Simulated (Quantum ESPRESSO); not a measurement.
# Collinear magnetic orders of MnSb with Quantum ESPRESSO, part 2 of 2

Wanted: the moments of MnSb and the energy of each order that was tried.

Quantum ESPRESSO 7.5; LDA; plane waves with GBRV 1.5 LDA potentials, no spin-orbit coupling.

So far, absolute magnetization (μB): step 2 (start 1: ferro ++) 7.21; step 3 (antiferromagnetic, Kohn–Sham states 39, start moments [3.5 …) 6.92.

The database entry behind the starting cell differs from later determinations by our own check (a about 0.5 % long), so it need not match the best structure at ambient conditions.

**4. Run 3 (antiferro q=(0,1/2,0) +−−+)**

The cell is doubled to 8 atoms to hold this order. The wavevector q is in fractions of the reciprocal vectors of the crystal's primitive cell, as the cells of these inputs are built from it; moments change sign between cells as cos(2π q·R).

The input, pw.in:

```
&CONTROL
  calculation = 'scf'
  prefix = 'pwscf'
  outdir = './tmp'
  pseudo_dir = './pseudo'
  disk_io = 'nowf'
/
&SYSTEM
  ibrav = 0
  nat = 8
  ntyp = 3
  ecutwfc = 40
  ecutrho = 280
  nbnd = 74
  occupations = 'smearing'
  smearing = 'fd'
  degauss = 0.00734986
  nspin = 2
  starting_magnetization(1) = 0.2333
  starting_magnetization(2) = -0.2333
  starting_magnetization(3) = 0
/
&ELECTRONS
  conv_thr = 1.6d-08
  electron_maxstep = 150
  mixing_beta = 0.3
/
ATOMIC_SPECIES
Mn1    54.9380 mn_lda_v1.5.uspp.F.UPF
Mn2    54.9380 mn_lda_v1.5.uspp.F.UPF
Sb    121.7600 sb_lda_v1.4.uspp.F.UPF
CELL_PARAMETERS angstrom
   4.1500000000    0.0000000000    0.0000000000
  -4.1500000000    7.1880108514    0.0000000000
   0.0000000000    0.0000000000    5.7800000000
ATOMIC_POSITIONS crystal
Mn1     0.0000000000    0.0000000000    0.0000000000
Mn2     0.0000000000    0.5000000000    0.0000000000
Mn2     0.0000000000    0.0000000000    0.5000000000
Mn1     0.0000000000    0.5000000000    0.5000000000
Sb      0.3333333333    0.3333333334    0.2500000000
Sb      0.3333333333    0.8333333333    0.2500000000
Sb      0.6666666667    0.1666666666    0.7500000000
Sb      0.6666666667    0.6666666666    0.7500000000
K_POINTS automatic
8 4 8 0 0 0
```

Started as:

```sh
$ OMP_NUM_THREADS=1 mpirun -n 4 pw.x -nk 4 -in pw.in > pw.out
```

Log:

```text
     [... lines left out ...]
Program PWSCF v.7.5 starts
     [... lines left out ...]
     number of atoms/cell      =            8
     [... lines left out ...]
     number of electrons       =       120.00
     number of Kohn-Sham states=           74
     kinetic-energy cutoff     =      40.0000  Ry
     charge density cutoff     =     280.0000  Ry
     scf convergence threshold =      1.6E-08
     [... lines left out ...]
      8 Sym. Ops., with inversion, found ( 4 have fractional translation)
     [... lines left out ...]
     number of k points=    65  Fermi-Dirac smearing, width (Ry)=  0.0073
     [... lines left out ...]
     iteration # 15     ecut=    40.00 Ry     beta= 0.30
     [... lines left out ...]
     Magnetic moment per site  (integrated on atomic sphere of radius R)
     atom   1 (R=0.278)  charge= 13.7400  magn=  3.2659
     atom   2 (R=0.278)  charge= 13.7401  magn= -3.2657
     atom   3 (R=0.278)  charge= 13.7401  magn= -3.2657
     atom   4 (R=0.278)  charge= 13.7400  magn=  3.2659
     atom   5 (R=0.278)  charge= 12.4994  magn= -0.0000
     atom   6 (R=0.278)  charge= 12.4994  magn= -0.0000
     atom   7 (R=0.278)  charge= 12.4994  magn= -0.0000
     atom   8 (R=0.278)  charge= 12.4994  magn= -0.0000
     [... lines left out ...]
     the Fermi energy is    11.7072 ev
!    total energy              =   -1582.88591040 Ry
     estimated scf accuracy    <          3.6E-09 Ry
     smearing contrib. (-TS)   =      -0.01702552 Ry
     [... lines left out ...]
     total magnetization       =     0.00 Bohr mag/cell
     absolute magnetization    =    14.12 Bohr mag/cell
     convergence has been achieved in  15 iterations
```

Run time: 4.3 min. Hardware: 4 MPI ranks of Intel Xeon Platinum 8375C at 2.90GHz (Ice Lake), shared host; peak memory 1.5 GiB; 17 min of CPU time.

Spin moment in the atom's sphere by atom:

```
atom  spin moment in the atom's sphere (μB)
 Mn1                                   3.27
 Mn2                                  -3.27
 Mn3                                  -3.27
 Mn4                                   3.27
 Sb5                                   0.00
 Sb6                                   0.00
 Sb7                                   0.00
 Sb8                                   0.00
```

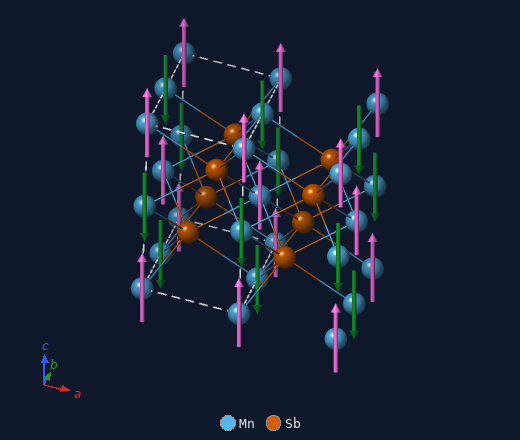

Spin moment in the atom's sphere as arrows, the longest 3.27 μB. Up and down stand for the sign. Arrows give size and sign along the axis of quantisation, drawn up and down the page. The two directions have two colours. Bonds to atoms that aren't drawn are left out. 2×1×1 cells are drawn. Some periodic images of atoms are drawn too.

Read from the output:

| Item | Value |
| --- | --- |
| smearing term TS | 0.2316 eV |
| magnetization | 0 μB |
| absolute magnetization | 14.12 μB |
| final state | antiferromagnetic |

**5. Start 4: no spin polarisation**

The input, pw.in:

```
&CONTROL
  calculation = 'scf'
  prefix = 'pwscf'
  outdir = './tmp'
  pseudo_dir = './pseudo'
  disk_io = 'nowf'
/
&SYSTEM
  ibrav = 0
  nat = 4
  ntyp = 2
  ecutwfc = 40
  ecutrho = 280
  nbnd = 39
  occupations = 'smearing'
  smearing = 'fd'
  degauss = 0.00734986
/
&ELECTRONS
  conv_thr = 8d-09
  electron_maxstep = 150
  mixing_beta = 0.3
/
ATOMIC_SPECIES
Mn     54.9380 mn_lda_v1.5.uspp.F.UPF
Sb    121.7600 sb_lda_v1.4.uspp.F.UPF
CELL_PARAMETERS angstrom
   4.1500000000    0.0000000000    0.0000000000
  -2.0750000000    3.5940054257    0.0000000000
   0.0000000000    0.0000000000    5.7800000000
ATOMIC_POSITIONS crystal
Mn      0.0000000000    0.0000000000    0.0000000000
Mn      0.0000000000    0.0000000000    0.5000000000
Sb      0.3333333333    0.6666666667    0.2500000000
Sb      0.6666666667    0.3333333333    0.7500000000
K_POINTS automatic
8 8 8 0 0 0
```

Log:

```text
     [... lines left out ...]
Program PWSCF v.7.5 starts
     [... lines left out ...]
     number of atoms/cell      =            4
     [... lines left out ...]
     number of electrons       =        60.00
     number of Kohn-Sham states=           39
     kinetic-energy cutoff     =      40.0000  Ry
     charge density cutoff     =     280.0000  Ry
     scf convergence threshold =      8.0E-09
     [... lines left out ...]
     24 Sym. Ops., with inversion, found (12 have fractional translation)
     [... lines left out ...]
     number of k points=    50  Fermi-Dirac smearing, width (Ry)=  0.0073
     [... lines left out ...]
     iteration # 12     ecut=    40.00 Ry     beta= 0.30
     [... lines left out ...]
     the Fermi energy is    11.2926 ev
!    total energy              =    -791.35012962 Ry
     estimated scf accuracy    <          3.3E-09 Ry
     smearing contrib. (-TS)   =      -0.02503750 Ry
     [... lines left out ...]
     convergence has been achieved in  12 iterations
```

Run time: 17 s. Hardware: 4 MPI ranks; peak memory 0.5 GiB.

Numbers from this step:

- smearing term TS: 0.3407 eV
- final state: non-magnetic (no spin polarisation)

**6. Ranking**

An order is kept where moments of 0.15 μB or more survive with the typed signs; meshes match where a doubled cell samples the same k points as the first cell.

Orders:

```
                     start        final state  typed order kept  energy over the lowest (meV a seeded atom)  largest site moment (μB)  net moment (μB a cell of the first run)  mesh matched  CPU time (s)
                  ferro ++      ferromagnetic               yes                                           0                     3.294                                    6.498           yes         154.4
              antiferro +-  antiferromagnetic               yes                                       97.75                     3.218                                        0           yes         180.4
antiferro q=(0,1/2,0) +--+  antiferromagnetic               yes                                         104                     3.266                                        0           yes          1030
      no spin polarisation       non-magnetic                 -                                       735.5                         0                                        0           yes         68.53
```

**7. Energy mapping**

E = −Σ J e·e over ordered pairs of unit vectors, so each pair counts twice. As many shells are taken as there are differences of energy, so the couplings are solved for and no residual tests the model; further shells are folded in, and shells whose pairs keep their relative signs in all orders cancel and are not probed. Couplings from the energies:

```
 pair  distance (Å)  neighbours an atom  J (meV)
Mn-Mn          2.89                   2    24.44
Mn-Mn          4.15                   6    0.779
```

**8. Summary of results**

| Property | Result |
| --- | --- |
| lowest state found | ferromagnetic (from ferro ++) |
| largest site moment | 3.29 μB |
| next state with moments | antiferromagnetic, 97.7 meV a seeded atom higher |
| state without moments | 735 meV a seeded atom higher |
| J of the weightiest shell (Mn-Mn, 2.89 Å; E = −Σ J e·e, ordered pairs) | 24.4 meV |

Forming the moments gains more than four times the spread of the orders, as local moments do. The largest moment changes by 2.3 % between the kept orders, as for well localised moments. Only these 4 starts were compared; other wavevectors, canted and longer-period orders were not. Energies are free energies at an electronic temperature of 1160 K, which lowers moments and differences where the moments are itinerant.

[Logs and program files are shortened in this print: banners, set-up blocks, solver, clock and traceback lines can be left out without a mark of their own.]

[Logs are printed without paths, hosts, clocks, repeated set-up lines and the standing remarks that a program may print on its own settings, such as how far it seeks lower states.]

[Hosts, paths, dates, database ids (printed as entryN), source tags and the programs' standing remarks are cut or masked in the printed files.]

[Where a cell is said to come from a database of computed structures, the database is the Materials Project.]
